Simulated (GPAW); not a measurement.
# Y: how losses change with momentum transfer

Y in the hexagonal space group P6₃/mmc, with a = 3.647 Å and c = 5.731 Å. GPAW computed the loss function with PBE in the random-phase approximation, with local fields, on 15 × 15 × 8 k-points and with Lorentzian lines of 0.30 eV full width. Each curve belongs to one momentum that the fast electron hands over, and is widened by a Gaussian of 0.8 eV, much as a spectrometer would do.

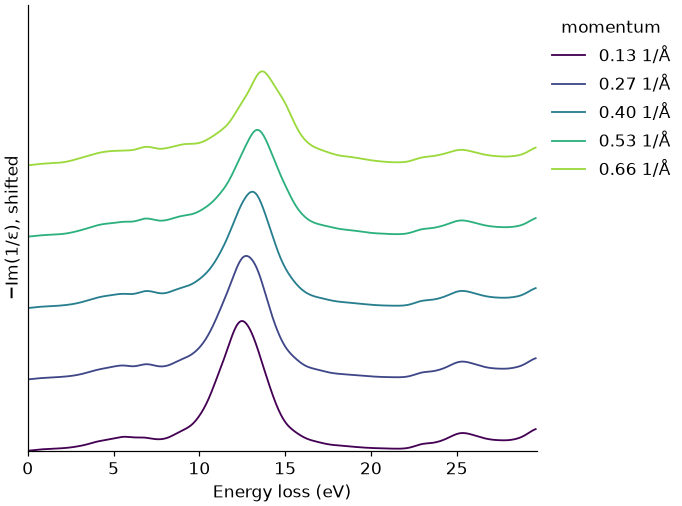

| momentum (1/Å) | highest point (eV) | its height |
| --- | --- | --- |
| 0.13 | 12.5 | 2.76 |
| 0.27 | 12.8 | 2.63 |
| 0.40 | 13.1 | 2.48 |
| 0.53 | 13.4 | 2.28 |
| 0.66 | 13.7 | 2.00 |

The highest point moves up with momentum, from 12.5 to 13.7 eV. Its height falls with each step. All momenta lie at a right angle to the main axis.

The run also holds a curve at 0.80 1/Å, not shown here.

Measured cost of this study's runs, whether or not they are used above (GPAW, PBE, Y, 2 atoms, cutoff 500 eV), all on 1 thread of Intel Xeon at 2.70GHz, shared host:

| run | k-mesh | local-field cutoff | wall time |
| --- | --- | --- | --- |
| SCF | 9×9×4 | – | 17 s |
| states at fixed density | 15×15×8 | – | 6.1 min |
| loss spectrum | 15×15×8 | 50 eV | 14 min |

Each time is that of one step. Some steps read the files of earlier runs, which need not all be listed here.
